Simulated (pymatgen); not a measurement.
# Powder pattern of Ti₃C₂Ge

Ti₃C₂Ge, hexagonal, space group P6₃/mmc (No. 194), a = 3.092 Å and c = 17.814 Å (computed by DFT). This is a computed pattern, not a measured one: kinematic X-ray intensities for Cu Kα radiation (1.5418 Å) from 5° to 65°, with the atoms at rest and neutral spherical atoms. Lines under 0.5 % of the strongest are left out.

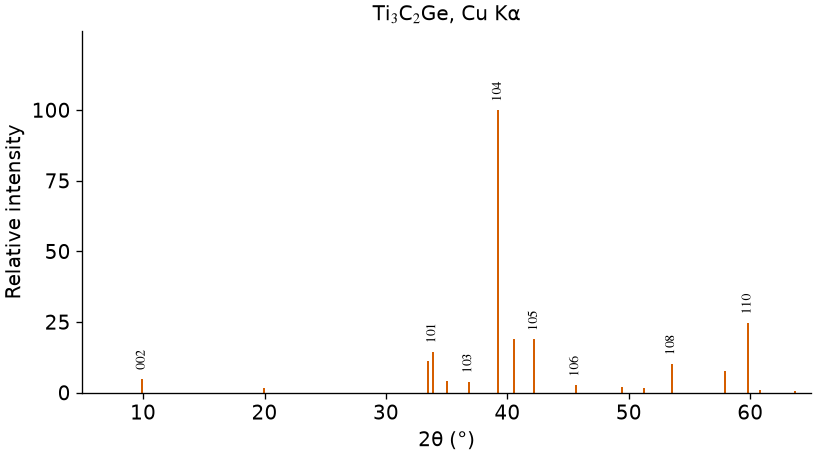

The strongest line is (104) at 2θ = 39.26°, which by Bragg's law belongs to a spacing of 2.295 Å. The next strongest, (110) at 59.81°, reaches 25 % of it. (104) gathers 12 equivalent planes, which helps it to its height in a powder. The first line, (002) at 9.93°, comes from the widest-spaced planes that reflect noticeably, 8.907 Å apart.

The nine strongest lines:

| 2θ (°) | d (Å) | hkl | planes | relative intensity |
| --- | --- | --- | --- | --- |
| 9.93 | 8.907 | 002 | 2 | 5 |
| 33.46 | 2.678 | 100 | 6 | 11 |
| 33.85 | 2.648 | 101 | 12 | 15 |
| 39.26 | 2.295 | 104 | 12 | 100 |
| 40.51 | 2.227 | 008 | 2 | 19 |
| 42.22 | 2.141 | 105 | 12 | 19 |
| 53.52 | 1.712 | 108 | 12 | 10 |
| 57.94 | 1.592 | 109 | 12 | 8 |
| 59.81 | 1.546 | 110 | 6 | 25 |

Measured cost: 1.3 s on 1 thread of Arm Neoverse V2, shared host (pymatgen, X-ray powder pattern, Ti3GeC2).
